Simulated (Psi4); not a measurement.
# PF3 (phosphorus trifluoride): BLYP/6-311+G(d,p)

What is the energy change on altering one bond length of PF3 (phosphorus trifluoride) at BLYP/6-311+G**? 

Program for the calculation: Psi4 1.11.

4 further runs of the same task are left out: 3 that didn't finish, 1 set aside as unsound or not needed.

**What was measured.**

From NIST CCCBDB, for the gas: dipole moment 1.03 D.

The runs below are set against these values where they give the same quantity.

## (1) Starting point

PF3: 4 atoms, total charge 0, spin state singlet. SMILES: `FP(F)F`. Geometry: relaxed at PBE0-D4/def2-TZVP.

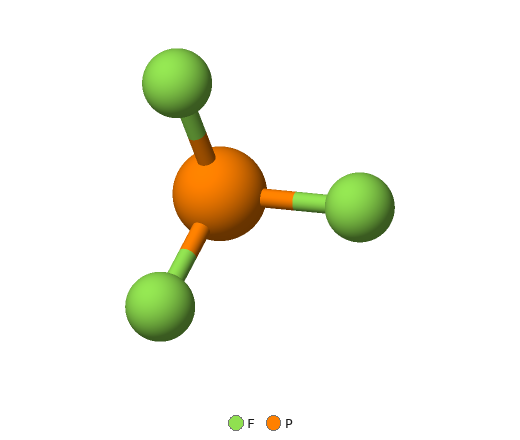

The structure, seen from a chosen angle (fluorine green, phosphorus orange).

## (2) A single-point energy at BLYP/6-311+G(d,p)

Contents of run.py:

```python
import psi4

psi4.set_memory(1600000000)
psi4.set_num_threads(1)
psi4.set_output_file('psi4.out', False)

mol = psi4.geometry("""
F      0.834400    -0.663200     0.874500
P     -0.297500     0.314600     0.392300
F     -1.061900    -0.696500    -0.536900
F      0.525000     1.045200    -0.730000
symmetry c1
no_reorient
no_com
""")

options = {'puream': True, 'e_convergence': 1e-09, 'd_convergence': 1e-08, 'scf_type': 'pk', 'dft_radial_points': 99, 'dft_spherical_points': 590}
psi4.set_options(options)

e, wfn = psi4.energy("blyp/6-311+G**", return_wfn=True)
psi4.oeprop(wfn, "LOWDIN_CHARGES", "QUADRUPOLE", "MAYER_INDICES")
print(f'blyp/6-311+G** energy: {e:.10f} Eh')
```

Launch:

```
$ python run.py
```

psi4.out:

```text
[...]
  Running in c1 symmetry.
[...]
  Nuclear repulsion =  190.762092500676346
[...]
  Multiplicity = 1
[...]
  Nalpha       = 21
  Nbeta        = 21
[...]
    Number of basis functions: 96
[...]
   @RKS iter   1:  -640.91530551817777   -3.30598e-02   7.91743e-03 DIIS/ADIIS
[...]
   @RKS iter  10:  -641.05809444375132   -2.38742e-12   2.76950e-09 DIIS
[...]
    Orbital Energies [Eh]
    ---------------------
    Doubly Occupied:
       1A    -76.509851     2A    -24.325475     3A    -24.325470
       4A    -24.325453     5A     -6.455145     6A     -4.680825
       7A     -4.680825     8A     -4.672381     9A     -1.190469
      10A     -1.137278    11A     -1.137257    12A     -0.618029
      13A     -0.512375    14A     -0.512368    15A     -0.477330
      16A     -0.437843    17A     -0.437835    18A     -0.399492
      19A     -0.399481    20A     -0.385369    21A     -0.293208
[...]
  @RKS Final Energy:  -641.05809444375132
   => Energetics <=
    Nuclear Repulsion Energy =            190.7620925006763457
    One-Electron Energy =               -1268.6425822817573135
    Two-Electron Energy =                 491.5667270026285678
    DFT Exchange-Correlation Energy =     -54.7443316652988443
    Empirical Dispersion Energy =           0.0000000000000000
    VV10 Nonlocal Energy =                  0.0000000000000000
    Total Energy =                       -641.0580944437513153
[...]
 Multipole Moments:
 ------------------------------------------------------------------------------------
     Multipole            Electronic (a.u.)      Nuclear  (a.u.)        Total (a.u.)
 ------------------------------------------------------------------------------------
 L = 1.  Multiply by 2.5417464519 to convert [e a0] to [Debye]
 Dipole X            :          3.1185880           -3.3731611           -0.2545732
 Dipole Y            :         -3.2993974            3.5687478            0.2693504
 Dipole Z            :         -4.1104131            4.4463366            0.3359235
 Magnitude           :                                                    0.5002017
 L = 2.  Multiply by 1.3450342976 to convert [e a0^2] to [Debye ang]
 Quadrupole XX       :        -93.4385729           72.2173351          -21.2212378
 Quadrupole XY       :        -18.8856184           18.6081794           -0.2774391
[...]
```

Standard output:

```text
blyp/6-311+G** energy: -641.0580944438 Eh
```

It took 12 s on 1 thread of Intel Xeon Platinum 8259CL at 2.50GHz (Skylake/Cascade Lake), shared host; peak memory 0.86 GiB.

## (3) The distorted shape: energy and gradient at BLYP/6-311+G(d,p)

Contents of calc.inp:

```
memory 1600 mb

molecule {
  F      0.423128    -1.028519     1.435680
  P     -0.708772    -0.050719     0.953480
  F     -1.473172    -1.061819     0.024280
  F      0.525000     1.045200    -0.730000
  symmetry c1
}

set {
  puream true
  e_convergence 1e-09
  d_convergence 1e-08
  scf_type pk
  dft_radial_points 99
  dft_spherical_points 590
}

e, wfn = gradient("blyp/6-311+G**", return_wfn=True)
print_variables()
```

Launch:

```
$ psi4 -i calc.inp -o calc.out -n 1
```

calc.out:

```text
[...]
  Running in c1 symmetry.
[...]
  Nuclear repulsion =  167.921158378074722
[...]
  Multiplicity = 1
[...]
  Nalpha       = 21
  Nbeta        = 21
[...]
    Number of basis functions: 96
[...]
   @RKS iter   1:  -640.73053728521825   -2.23418e-01   9.18741e-03 DIIS/ADIIS
[...]
   @RKS iter  14:  -640.98821400114389   -9.09495e-13   8.45722e-09 DIIS
[...]
    Orbital Energies [Eh]
    ---------------------
    Doubly Occupied:
       1A    -76.558115     2A    -24.374722     3A    -24.374700
       4A    -24.212827     5A     -6.500099     6A     -4.726390
       7A     -4.724365     8A     -4.720040     9A     -1.216677
      10A     -1.180028    11A     -0.958375    12A     -0.648743
      13A     -0.544294    14A     -0.503592    15A     -0.498813
      16A     -0.454659    17A     -0.436579    18A     -0.398181
      19A     -0.306166    20A     -0.274891    21A     -0.273978
[...]
  @RKS Final Energy:  -640.98821400114389
   => Energetics <=
    Nuclear Repulsion Energy =            167.9211583780747219
    One-Electron Energy =               -1222.9978155105509359
    Two-Electron Energy =                 468.6456969615251182
    DFT Exchange-Correlation Energy =     -54.5572538301928063
    Empirical Dispersion Energy =           0.0000000000000000
    VV10 Nonlocal Energy =                  0.0000000000000000
    Total Energy =                       -640.9882140011438878
[...]
 Multipole Moments:
 ------------------------------------------------------------------------------------
     Multipole            Electronic (a.u.)      Nuclear  (a.u.)        Total (a.u.)
 ------------------------------------------------------------------------------------
 L = 1.  Multiply by 2.5417464519 to convert [e a0] to [Debye]
 Dipole X            :         -0.8495484           -0.2136875           -1.0632359
 Dipole Y            :         -0.6405590            0.1191671           -0.5213920
 Dipole Z            :          1.1567236            0.2843096            1.4410332
 Magnitude           :                                                    1.8651801
[...]
  -Total Gradient:
     Atom            X                  Y                   Z
    ------   -----------------  -----------------  -----------------
       1       -0.017722313516     0.011071374640    -0.009036978796
       2       -0.027069548339    -0.050621532063     0.037622448898
       3        0.013464613139     0.011588506154     0.014163771013
       4        0.031370680110     0.027939948755    -0.042807215138
[...]
```

Run time: 21 s. Hardware: 1 thread of Intel Xeon Platinum 8259CL at 2.50GHz (Skylake/Cascade Lake), shared host; peak memory 0.83 GiB.

## (4) What came out

At BLYP/6-311+G**:

| quantity | value |
| --- | --- |
| first shape: total energy | -641.05809 Eh |
| first shape: dipole moment | 1.27 D |
| first shape: HOMO energy | -7.98 eV |
| first shape: LUMO energy | -1.38 eV |
| first shape: HOMO–LUMO gap | 6.59 eV |
| distorted shape: total energy | -640.98821 Eh |
| distorted shape: dipole moment | 4.74 D |
| distorted shape: HOMO energy | -7.46 eV |
| distorted shape: LUMO energy | -4.79 eV |
| distorted shape: HOMO–LUMO gap | 2.66 eV |
| distorted shape: largest force on an atom | 3.529 eV/Å |
| energy change with the P2–F4 bond stretched from 1.572 to 2.357 Å | 1.902 eV |

What this shows: With the P2–F4 bond stretched from 1.572 to 2.357 Å the energy rises by 1.90 eV (44 kcal/mol). The first shape isn't relaxed at this level, so the change isn't measured from a minimum. A restricted reference can't describe the breaking bond well at this length. Experiment gives 1.03 D for the dipole moment (NIST CCCBDB), so the computed value is 0.24 D (23 %) too high.
